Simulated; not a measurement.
## I_N (+2) in a 126-atom cell of Si3N4 (P6_3/m)

Wanted: the geometry of I_N at charge +2 in Si3N4 (P6_3/m), and the states that it brings. We take a cell of 126 host atoms with 1 N taken out and 1 I put in.

Calculated with an electronic-structure code; plane-wave PAW DFT, PBEsol; relaxation and single points of a defect supercell at fixed charge in a uniform background.

## 1. Starting point

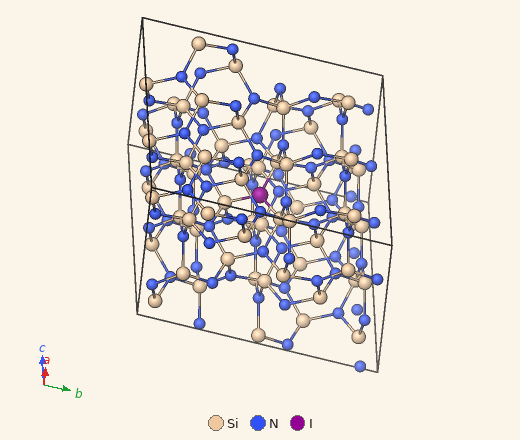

The starting structure, seen from a free direction (silicon light orange, nitrogen blue, iodine purple). Bonds to atoms that aren't drawn are left out. Some periodic images of atoms are drawn too.

The cell holds 126 atoms: 54 Si, 71 N and 1 I. Its edges and angles: a = 13.206 Å, b = 13.206 Å, c = 8.731 Å, α = 90.0°, β = 90.0°, γ = 120.0°. It derives from Si3N4 (space group P6_3/m). Nearest the centre at fractional (0.576, 0.453, 0.583): I83 at 0.00 Å, Si101 at 1.74 Å, Si59 at 1.74 Å, Si56 at 1.74 Å, N62 at 2.78 Å, N123 at 2.82 Å, N81 at 2.82 Å, N116 at 2.82 Å. The cell carries charge +2.

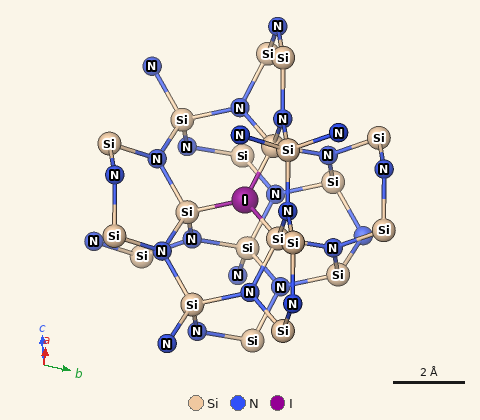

The atoms within 5 Å of the centre.

Known beforehand: the electronic dielectric constant, (4.29, 4.29, 4.37), and the static one, (8.29, 8.29, 8.25), from a response run on this crystal (DFPT, PBEsol) at that run's own cell.

The cell's shortest repeat is 8.7 Å.

## 2. Relaxation, PBEsol

Random displacements of about 0.05 Å break the site symmetry at the start, so that the relaxation can reach a distorted minimum if there is one. Forces are taken at one point at (¼, ¼, ¼). The cell holds 2 electrons fewer than the neutral one, with a uniform background that keeps it neutral on the whole.

The input, qp2.relax/input.yaml:

```yaml
crystal:
  lattice:
    - [11.43668588, 6.60297367, 0.0]
    - [-11.43668588, 6.60297367, 0.0]
    - [0.0, 0.0, 2.91025578]
  atoms:
    - { symbol: Si, position: [0.01950046, 0.80655545, 0.75] }
    - { symbol: Si, position: [0.3528338, 0.47322211, 0.75] }
    - { symbol: Si, position: [0.68616713, 0.13988878, 0.75] }
    - { symbol: Si, position: [0.21294502, 0.01950046, 0.25] }
    - { symbol: Si, position: [0.54627835, 0.68616713, 0.25] }
    - { symbol: Si, position: [0.87961168, 0.3528338, 0.25] }
    - { symbol: Si, position: [0.13988878, 0.45372165, 0.25] }
    - { symbol: Si, position: [0.47322211, 0.12038832, 0.25] }
    - { symbol: Si, position: [0.80655545, 0.78705498, 0.25] }
    - { symbol: Si, position: [0.19344455, 0.21294502, 0.75] }
    - { symbol: Si, position: [0.52677789, 0.87961168, 0.75] }
    - { symbol: Si, position: [0.86011122, 0.54627835, 0.75] }
    - { symbol: Si, position: [0.12038832, 0.6471662, 0.75] }
    - { symbol: Si, position: [0.45372165, 0.31383287, 0.75] }
    - { symbol: Si, position: [0.78705498, 0.98049954, 0.75] }
    - { symbol: Si, position: [0.31383287, 0.86011122, 0.25] }
    - { symbol: Si, position: [0.6471662, 0.52677789, 0.25] }
    - { symbol: Si, position: [0.98049954, 0.19344455, 0.25] }
    - { symbol: "N", position: [0.0, 0.66666667, 0.75] }
    - { symbol: "N", position: [0.33333333, 0.33333333, 0.75] }
    - { symbol: "N", position: [0.66666667, 0.0, 0.75] }
    - { symbol: "N", position: [0.0, 0.33333333, 0.25] }
    - { symbol: "N", position: [0.33333333, 0.0, 0.25] }
    - { symbol: "N", position: [0.66666667, 0.66666667, 0.25] }
    - { symbol: "N", position: [0.21345843, 0.45653274, 0.75] }
    - { symbol: "N", position: [0.54679176, 0.12319941, 0.75] }
    - { symbol: "N", position: [0.8801251, 0.78986608, 0.75] }
    - { symbol: "N", position: [0.09025902, 0.8801251, 0.25] }
    - { symbol: "N", position: [0.42359235, 0.54679176, 0.25] }
    - { symbol: "N", position: [0.75692569, 0.21345843, 0.25] }
    - { symbol: "N", position: [0.12319941, 0.57640765, 0.25] }
    - { symbol: "N", position: [0.45653274, 0.24307431, 0.25] }
    - { symbol: "N", position: [0.78986608, 0.90974098, 0.25] }
    - { symbol: "N", position: [0.21013392, 0.09025902, 0.75] }
    - { symbol: "N", position: [0.54346726, 0.75692569, 0.75] }
    - { symbol: "N", position: [0.87680059, 0.42359235, 0.75] }
    - { symbol: "N", position: [0.1198749, 0.21013392, 0.25] }
    - { symbol: "N", position: [0.45320824, 0.87680059, 0.25] }
    - { symbol: "N", position: [0.78654157, 0.54346726, 0.25] }
    - { symbol: "N", position: [0.24307431, 0.78654157, 0.75] }
    - { symbol: "N", position: [0.57640765, 0.45320824, 0.75] }
    - { symbol: "N", position: [0.90974098, 0.1198749, 0.75] }
  supercell: [1, 1, 3]
  defects: [{ substitution: { at: 82, symbol: I } }]
total_charge: 2
basis:
  ecutwfc: 420
  xc_grid: 2
hamiltonian:
  xc: pbesol
  pseudopotentials: { kind: paw, paw: { folder: soft_1 }, xc_functional: pbe }
kpoints:
  mp_grid: { grid: [1, 1, 1], shift: [0.25, 0.25, 0.25] }
scf:
  occupations: { method: fixed }
  max_iter: 100
output:
  forces: true
  charged_corrections: { epsilon: [4.29, 4.29, 4.37], static_epsilon: [8.29, 8.29, 8.25] }
relax:
  f_tol: 0.02
  max_steps: 80
  random_displacement: { amplitude: 0.05, seed: 1762 }
checkpoint:
  write: "../qp2.relax.run"
  compress: false
  write_wavefunctions: true
  write_every: 100000
```

Run with:

```console
$ dft run input.yaml --threads 4 --pin off --max-ram 15073MiB --backend cpu --events-out ev --progress --plain --runs-dir out
```

Numbers of over 12 decimals in the logs are rounded to 6 here.

What it wrote:

```text
[... repeated set-up lines and file paths are left out, and long positions are rounded to six places ...]
Engine: dft, aarch64-unknown-linux-gnu
Pseudopotentials: kind: paw
Pseudopotential: Si, paw, valence charge 4, recommended cutoff 420 eV (normal), soft_1/Si.paw
Pseudopotential: N, paw, valence charge 5, recommended cutoff 420 eV (normal), soft_1/N.paw
Pseudopotential: I, paw, valence charge 17, recommended cutoff 420 eV (normal), soft_1/I.paw
Functional definition: PBEsol
  exchange = pbesol_x
  correlation = pbesol_c
Crystal: 126 atoms, lattice volume = 1318.628 Å³
Basis set: ecut = 420 eV, 25805 PW (Γ), exchange–correlation on 180×180×120 points (8 copies of the dense FFT grid, shifted against one another)
Bands: 419, of which v1, the nominal top of the filled ones, is band 293 counted from 1 (292 counted from 0)
Symmetry: 1 space group operations
k-points: 1
Non-local potential: Si, projectors of the file, l = 0: 2, l = 1: 2, l = 2: 1
Non-local potential: N, projectors of the file, l = 0: 2, l = 1: 2, l = 2: 1
Non-local potential: I, projectors of the file, l = 0: 2, l = 1: 2, l = 2: 2, l = 3: 1
PAW form: soft (Blöchl's): semilocal exchange-correlation on the pseudo side does not see the compensation charge
PAW frozen core: Si, regenerated for the run's functional, and the local potential with it (the file was generated under x = pbe(κ = 0.804, μ = 0.219515), c = pbe(β = 0.066725))
PAW frozen core: N, regenerated for the run's functional, and the local potential with it (the file was generated under x = pbe(κ = 0.804, μ = 0.219515), c = pbe(β = 0.066725))
PAW frozen core: I, regenerated for the run's functional, and the local potential with it (the file was generated under x = pbe(κ = 0.804, μ = 0.219515), c = pbe(β = 0.066725))
PAW one-centre angular grid: Si, 110 points (default); XC on 64 Gauss nodes
PAW one-centre angular grid: N, 110 points (default); XC on 64 Gauss nodes
PAW one-centre angular grid: I, 590 points (default); XC on 64 Gauss nodes
Initial density: superposition of atomic densities (chi_scale 0.1, normalization cell, long waves kept (reshape's long-wave potential 0.10 eV rms))
Initial wavefunctions: pseudopotential atomic-orbital guess
Functional: x = pbesol(κ = 0.804, μ = 0.123457), c = pbesol(β = 0.046)
SCF iter   1: F=—  HF=-68102.655124 eV  |F-HF|=—  |Δ(HF+E_count)|=         —  Δρ=1.52e-1  dr2=3.24e2  ethr=3.10e-3  ⟨swp⟩=7.0  Hψ=1660  notcnv=0  defer=124
preconditioner: auto → Resta (q_TF=auto, 2.383 Å⁻¹)  ε∞=3.5  [insulator: Δε(μ)=4.488 eV  Ē_g=15.412 eV  n_scr=282 (ndim 8)  ℏωp=24.5 eV  f_vac=0.009  ε∞_Penn≈3.5]
SCF iter   2: F=—  HF=-68004.554355 eV  |F-HF|=—  |Δ(HF+E_count)|=    9.81e1  Δρ=4.93e-2  dr2=1.87e1  ethr=3.10e-3  ⟨swp⟩=5.0  Hψ=942  notcnv=0  defer=124
SCF iter   3: F=—  HF=-68000.919201 eV  |F-HF|=—  |Δ(HF+E_count)|=    3.64e0  Δρ=2.42e-2  dr2=4.43e0  ethr=3.10e-3  ⟨swp⟩=2.0  Hψ=429  notcnv=0  defer=124
SCF iter   4: F=—  HF=-68000.217553 eV  |F-HF|=—  |Δ(HF+E_count)|=   7.02e-1  Δρ=2.86e-3  dr2=1.14e-1  ethr=7.56e-4  ⟨swp⟩=3.0  Hψ=589  notcnv=0  defer=124
SCF iter   5: F=—  HF=-68000.236530 eV  |F-HF|=—  |Δ(HF+E_count)|=   1.90e-2  Δρ=1.50e-3  dr2=3.33e-2  ethr=1.95e-5  ⟨swp⟩=4.0  Hψ=593  notcnv=0  defer=124
SCF iter   6: F=—  HF=-68000.246709 eV  |F-HF|=—  |Δ(HF+E_count)|=   1.02e-2  Δρ=3.56e-4  dr2=2.95e-3  ethr=5.69e-6  ⟨swp⟩=3.0  Hψ=588  notcnv=0  defer=124
SCF iter   7: F=—  HF=-68000.249149 eV  |F-HF|=—  |Δ(HF+E_count)|=   2.44e-3  Δρ=1.92e-4  dr2=6.37e-4  ethr=5.04e-7  ⟨swp⟩=2.0  Hψ=714  notcnv=0  defer=124
SCF iter   8: F=—  HF=-68000.249673 eV  |F-HF|=—  |Δ(HF+E_count)|=   5.23e-4  Δρ=8.91e-5  dr2=1.21e-4  ethr=1.09e-7  ⟨swp⟩=2.0  Hψ=585  notcnv=0  defer=124
SCF iter   9: F=-68000.249772 eV  HF=-68000.249767 eV  |F-HF|=5.09e-6  |Δ(HF+E_count)|=   9.48e-5  Δρ=1.79e-5  dr2=5.49e-6  ethr=1.71e-9  ⟨swp⟩=4.0  Hψ=1679  notcnv=0
SCF 1 converged in 9 iterations: F = -68000.249772 eV  dr2 = 5.49e-6
  greatest PAW one-centre occupation: 1.001 electrons in one spin orbital (limit 2), on the I atom at site 82 (counted from 0), in its partial waves of l = 2
relax step   1: F+E_penalty+E_count = -68000.24977242 eV  Δ(F+E_penalty+E_count) = +0.000e0 eV  max|allowed force component| = 3.892e1 eV/Å  Δτ_max = 0.0000 Å  (9 SCF iters, dr2 threshold 1.00e-5 eV, accepted)
[... the SCF cycles and remarks between the steps are left out from here to the last step ...]
relax step   2: F+E_penalty+E_count = -68016.28073192 eV  Δ(F+E_penalty+E_count) = -1.603e1 eV  max|allowed force component| = 1.810e1 eV/Å  Δτ_max = 0.1949 Å  (6 SCF iters, dr2 threshold 1.00e-4 eV, accepted)
relax step   3: F+E_penalty+E_count = -68024.83028702 eV  Δ(F+E_penalty+E_count) = -8.550e0 eV  max|allowed force component| = 7.884e0 eV/Å  Δτ_max = 0.1940 Å  (6 SCF iters, dr2 threshold 1.00e-4 eV, accepted)
relax step   4: F+E_penalty+E_count = -68027.94964012 eV  Δ(F+E_penalty+E_count) = -3.119e0 eV  max|allowed force component| = 3.914e0 eV/Å  Δτ_max = 0.1957 Å  (6 SCF iters, dr2 threshold 1.00e-4 eV, accepted)
relax step   5: F+E_penalty+E_count = -68029.07415589 eV  Δ(F+E_penalty+E_count) = -1.125e0 eV  max|allowed force component| = 2.406e0 eV/Å  Δτ_max = 0.1998 Å  (5 SCF iters, dr2 threshold 1.00e-4 eV, accepted)
relax step   6: F+E_penalty+E_count = -68029.69438772 eV  Δ(F+E_penalty+E_count) = -6.202e-1 eV  max|allowed force component| = 8.378e-1 eV/Å  Δτ_max = 0.1991 Å  (5 SCF iters, dr2 threshold 1.00e-4 eV, accepted)
relax step   7: F+E_penalty+E_count = -68029.98234230 eV  Δ(F+E_penalty+E_count) = -2.880e-1 eV  max|allowed force component| = 5.549e-1 eV/Å  Δτ_max = 0.1949 Å  (5 SCF iters, dr2 threshold 8.51e-5 eV, accepted)
relax step   8: F+E_penalty+E_count = -68030.15182852 eV  Δ(F+E_penalty+E_count) = -1.695e-1 eV  max|allowed force component| = 4.129e-1 eV/Å  Δτ_max = 0.2000 Å  (5 SCF iters, dr2 threshold 3.73e-5 eV, accepted)
relax step   9: F+E_penalty+E_count = -68030.20405153 eV  Δ(F+E_penalty+E_count) = -5.222e-2 eV  max|allowed force component| = 2.847e-1 eV/Å  Δτ_max = 0.2000 Å  (5 SCF iters, dr2 threshold 7.48e-5 eV, accepted)
relax step  10: F+E_penalty+E_count = -68030.20097258 eV  Δ(F+E_penalty+E_count) = +3.079e-3 eV  max|allowed force component| = 4.065e-1 eV/Å  Δτ_max = 0.0317 Å  (5 SCF iters, dr2 threshold 3.85e-5 eV, rejected (line search))
relax step  11: F+E_penalty+E_count = -68030.21706487 eV  Δ(F+E_penalty+E_count) = -1.301e-2 eV  max|allowed force component| = 6.383e-2 eV/Å  Δτ_max = 0.0157 Å  (7 SCF iters, accepted)
relax step  12: F+E_penalty+E_count = -68030.21813294 eV  Δ(F+E_penalty+E_count) = -1.068e-3 eV  max|allowed force component| = 5.383e-2 eV/Å  Δτ_max = 0.0078 Å  (6 SCF iters, accepted)
SCF iter   1: F=—  HF=-68030.219168 eV  |F-HF|=—  |Δ(HF+E_count)|=         —  Δρ=1.86e-4  dr2=3.69e-4  ethr=6.44e-7  ⟨swp⟩=5.0  Hψ=802  notcnv=0  defer=124
SCF iter   2: F=—  HF=-68030.219060 eV  |F-HF|=—  |Δ(HF+E_count)|=   1.08e-4  Δρ=9.78e-5  dr2=9.71e-5  ethr=6.31e-8  ⟨swp⟩=2.0  Hψ=644  notcnv=0  defer=124
SCF iter   3: F=—  HF=-68030.218320 eV  |F-HF|=—  |Δ(HF+E_count)|=   7.40e-4  Δρ=2.58e-5  dr2=6.87e-6  ethr=1.66e-8  ⟨swp⟩=2.0  Hψ=514  notcnv=0  defer=123
SCF iter   4: F=—  HF=-68030.218318 eV  |F-HF|=—  |Δ(HF+E_count)|=   1.49e-6  Δρ=6.57e-6  dr2=4.04e-7  ethr=1.17e-9  ⟨swp⟩=2.0  Hψ=585  notcnv=0  defer=123
SCF iter   5: F=-68030.218318 eV  HF=-68030.218318 eV  |F-HF|=2.94e-9  |Δ(HF+E_count)|=   7.63e-8  Δρ=1.45e-6  dr2=2.97e-8  ethr=1.71e-11  ⟨swp⟩=4.0  Hψ=1268  notcnv=0
SCF 13 converged in 5 iterations: F = -68030.218318 eV  dr2 = 2.97e-8
relax step  13: F+E_penalty+E_count = -68030.21831845 eV  Δ(F+E_penalty+E_count) = -1.855e-4 eV  max|allowed force component| = 1.104e-2 eV/Å  Δτ_max = 0.0037 Å  (5 SCF iters, accepted)
NSCF: frozen V_eff on 1 k-points
the band table was solved once a step of the walk had ended and its energy, with any forces and stress, was formed, with the checks that follow a solve (2167 applications of the Hamiltonian). They found nothing against the state; [...]
SCF converged after 5 iterations
Free energy (F): -68030.218318 eV
Harris-Foulkes:  -68030.218318 eV  (|F-HF|=2.94e-9)
Internal energy: -68030.218318 eV  (E = F + TS)
E sigma→0 (E₀):  -68030.218318 eV
Fermi energy:    8.256993 eV
--- Per-component energies (eV) ---
  E_band       = 252.739583
  E_kinetic    = 11976.068812
  E_local      = -19909.210743  (includes V_loc(G=0)·N_el)
  E_nonlocal   = 3754.858576
  E_hartree    = 7245.798583
  E_xc         = -7412.424494
  E_vxc        = -8154.867340  (∫ρ·V_xc dr)
  E_paw        = -40374.892785  (= ΣΔE_a)
  E_vpaw       = -1905.768902  (= ΣTr[D̂ρ^β])
  E_aug_tail   = 0.061224  (compensation charges beyond the density's cutoff)
  E_ewald      = -23314.588920
  E_core_change = 4.111430  (= ΣΔE_core)
  E_smearing   = -0.000000  (= −TS)
  E_closure    = -0.000000  (closes the sum)
  E_deformation_potential = 33.088161  (in the stress; not in F)
  Σ components = -68030.218318   (vs F -68030.218318, Δ=0.00e0)
--- Forces (eV/Å), atoms counted from 1 ---
  atom   1  Si     0.00019755     0.00105234     0.00021282
  atom   2  Si    -0.00013503     0.00060133    -0.00126876
  [... 53 atoms left out ...]
  atom  56  Si    -0.00641292    -0.00684719     0.00012301
  [... 2 atoms left out ...]
  atom  59  Si    -0.00277898    -0.00422011    -0.00111262
  [... 2 atoms left out ...]
  atom  62  N      0.00206108    -0.00270085     0.00014689
  [... 3 atoms left out ...]
  atom  66  N     -0.00084427     0.00410167     0.00026089
  [... 7 atoms left out ...]
  atom  74  N     -0.00610971     0.00203358     0.00546679
  [... 6 atoms left out ...]
  atom  81  N     -0.00011634    -0.00525256    -0.00171741
  [... 1 atom left out ...]
  atom  83  I      0.00303643    -0.01103788    -0.00054132
  [... 17 atoms left out ...]
  atom 101  Si    -0.00287156    -0.00423106     0.00085422
  [... 14 atoms left out ...]
  atom 116  N     -0.00609852     0.00228585    -0.00551831
  [... 6 atoms left out ...]
  atom 123  N      0.00003016    -0.00507037     0.00199740
  [... 3 atoms left out ...]
  max |Σ_I F_I| component: 5.62e-5 eV/Å
--- Charged-cell corrections in eV (Makov–Payne, q = +2.000 e, ε = [8.290, 8.290, 8.250]) ---
  F (periodic)     = -68030.218318  (uncorrected; the corrections below are reported, never added to it)
  E_corr1          = +0.873158  (monopole, q²α_M/2ε̄L, of the cell on which ε is isotropic)
  F Makov-Payne    = -68029.345160  (F + E_corr1; no measured alignment; for a localised charge, not one spread in a band: unchecked)
  no potential alignment in this run, which stands beside a crystal: run the host's input off dft write-host-input, and read the two finished runs by dft place-levels (neither reads a slab, a wire or a sheet, whose cell leaves a vacuum)
--- Band table (eV) ---
  k-point 0: bands = ["-37.2552", "-37.2436", "-37.1485", "-37.1235", [... 411 left out ...] "17.3520", "17.3900", "17.3980", "17.4329"]
--- Relaxed structure (13 steps of the walk, 12 accepted, 0 SCFs on fresh bases) ---
  F+E_penalty+E_count = -68030.21831845 eV   max|allowed force component| = 1.104e-2 eV/Å
  atoms:
    - { symbol: Si, position: [0.021633, 0.810362, 0.249222] }
    - { symbol: Si, position: [0.352318, 0.472982, 0.249620] }
    [... 53 atoms left out ...]
    - { symbol: Si, position: [0.377934, 0.238595, 0.582930] }
    [... 2 atoms left out ...]
    - { symbol: Si, position: [0.664091, 0.543161, 0.389907] }
    [... 2 atoms left out ...]
    - { symbol: N, position: [0.320516, 0.327585, 0.582956] }
    [... 3 atoms left out ...]
    - { symbol: N, position: [0.668795, 0.671546, 0.417010] }
    [... 7 atoms left out ...]
    - { symbol: N, position: [0.433683, 0.222182, 0.407787] }
    [... 6 atoms left out ...]
    - { symbol: N, position: [0.801642, 0.561771, 0.410255] }
    [... 1 atom left out ...]
    - { symbol: I, position: [0.598364, 0.394166, 0.582902] }
    [... 17 atoms left out ...]
    - { symbol: Si, position: [0.664085, 0.543153, 0.775902] }
    [... 14 atoms left out ...]
    - { symbol: N, position: [0.433684, 0.222183, 0.758068] }
    [... 6 atoms left out ...]
    - { symbol: N, position: [0.801646, 0.561792, 0.755578] }
    [... 3 atoms left out ...]
```

Wall time 6 min (4 threads of Arm Neoverse V1, shared host); peak memory 3.1 GiB; 23 min of CPU time.

The steps of the relaxation:

```csv
step,energy less that of the first step (eV),largest force component (eV/Å)
1,0.0000,38.9234
2,-16.0310,18.0979
3,-24.5805,7.8844
4,-27.6999,3.9141
5,-28.8244,2.4056
6,-29.4446,0.8378
7,-29.7326,0.5549
8,-29.9021,0.4129
9,-29.9543,0.2847
10,-29.9512,0.4065
11,-29.9673,0.0638
12,-29.9684,0.0538
13,-29.9685,0.0110
```

Relaxation step 10 was tried and not accepted.

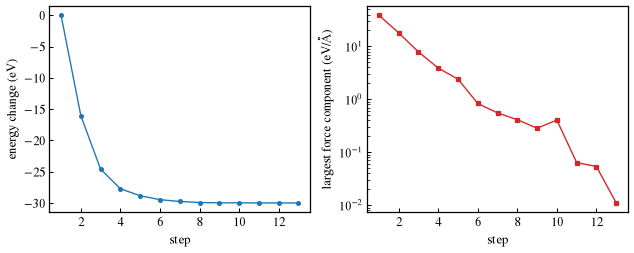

Energy and largest force along the relaxation.

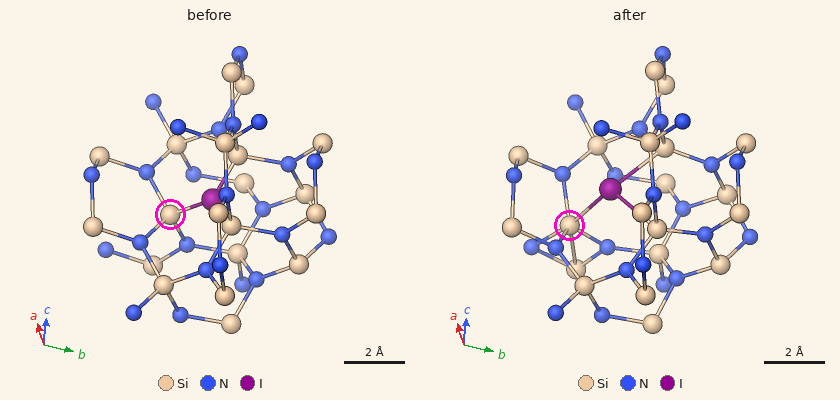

Before and after: the atoms that start within 5 Å of the centre. Si56, which moves most, is ringed if it is among them.

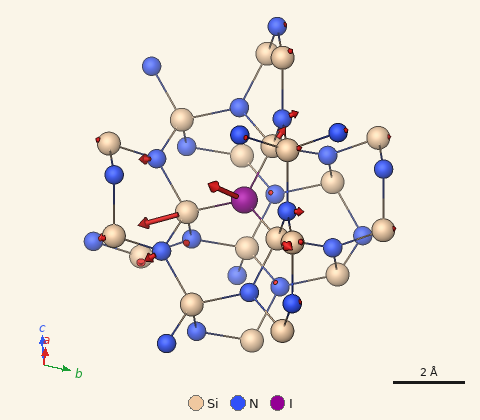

Displacements in the relaxation from the typed sites near the centre, exaggerated, the mean shift taken out; the longest in the cell stands for 1.00 Å.

The atoms that moved most (Å, from the sites as typed, ahead of the random displacement, the mean shift of all atoms taken out):

```
 atom      dx      dy      dz  length
 Si56  -0.004  -0.998   0.000   0.998
  I83   0.928  -0.246   0.000   0.960
 Si59   0.008   0.219  -0.230   0.318
Si101   0.008   0.219   0.230   0.317
 N116  -0.020  -0.290   0.074   0.300
  N74  -0.020  -0.290  -0.074   0.300
 N123  -0.035   0.220   0.052   0.229
  N81  -0.035   0.220  -0.052   0.229
```

The largest force component ends at 0.0110 eV/Å, within the tolerance of 0.02 eV/Å. The energy fell by 29.97 eV, counted from the randomly displaced start.

Neighbours of I83 at the end:

```csv
atom,distance (Å)
Si101,2.399
Si59,2.399
Si56,2.591
N74,2.699
N116,2.700
N81,2.904
N123,2.905
N41,3.068
N125,3.068
Si54,3.105
```

Among the atoms that came to bonding distance: Si56–Si52 2.50 Å (from 3.00); Si56–N76 1.88 Å (from 3.09).

(Continued in part 2 of 2.)

[Logs are printed without paths, hosts, clocks, repeated set-up lines and the standing remarks that a program may print on its own settings, such as how far it seeks lower states.]

[Hosts, paths, dates, database ids (printed as entryN), source tags and the programs' standing remarks are cut or masked in the printed files.]

[A defect's name tells the site on which it was built; relaxed atoms can leave that site.]

[For some hosts the program warned that the k-mesh of the response run may be too coarse for force constants and the static dielectric constant; such warnings are not shown here.]
